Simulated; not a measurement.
System: NbPd₃.

```
Nb Pd
1.0
     3.84740    0.00000    0.00000
     0.00000    3.84740    0.00000
     0.00000    0.00000    7.90404
Nb Pd
2 6
Direct
  0.00000 0.00000 0.00000
  0.50000 0.50000 0.50000
  0.00000 0.50000 0.25000
  0.50000 0.00000 0.75000
  0.50000 0.00000 0.25000
  0.00000 0.50000 0.75000
  0.00000 0.00000 0.50000
  0.50000 0.50000 0.00000
```

Space group I4/mmm; computed without spin polarisation.

Computed with DFT LDA, scalar-relativistic, plane waves, PAW.

> Predict the valence pseudo-density and electron localisation function between the atoms.

Nb–Pd (2.72 Å): ρ is about 0.33 e/Å³ halfway; the ELF is about 0.25 at the midpoint: no shared electron pair shows on this line.
Pd–Pd (2.72 Å): ρ is about 0.33 e/Å³ halfway; the ELF is about 0.25 at the midpoint: no shared electron pair shows on this line.

> Metal or insulator at this level of theory?

It is gapless in this calculation (a metal or semimetal).

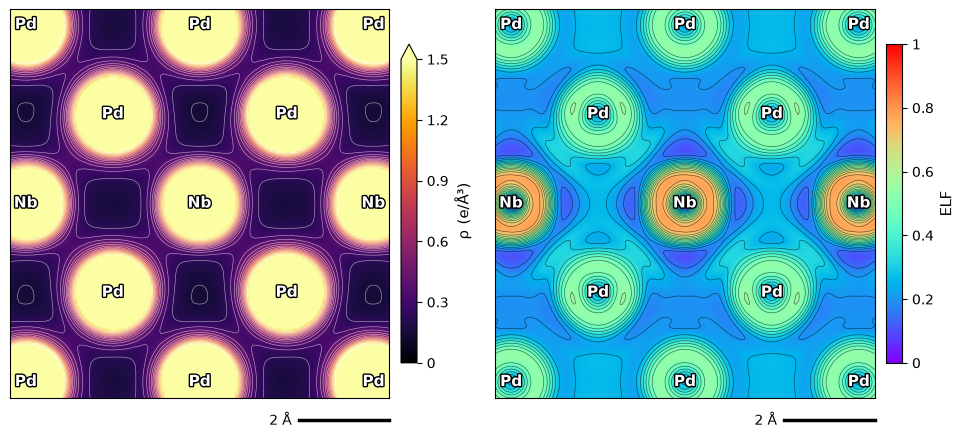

Computed valence pseudo-density and electron localisation function on the (010) plane of the conventional cell, in this order. 

The density is the valence pseudo-density of a PAW calculation; it isn't the true density close to the nuclei.

Run time: a run of the LDA cell relaxation behind this (4 atoms in its input) took 4.4 min of wall time on one thread of Arm Neoverse V1, with a peak memory of 0.81 GiB. Launch command: `dft run input.yaml --threads 1 --pin off --max-ram 3072MiB --backend cpu --events-out ev --progress --plain --runs-dir out`. The host was shared, and the program was a development build.
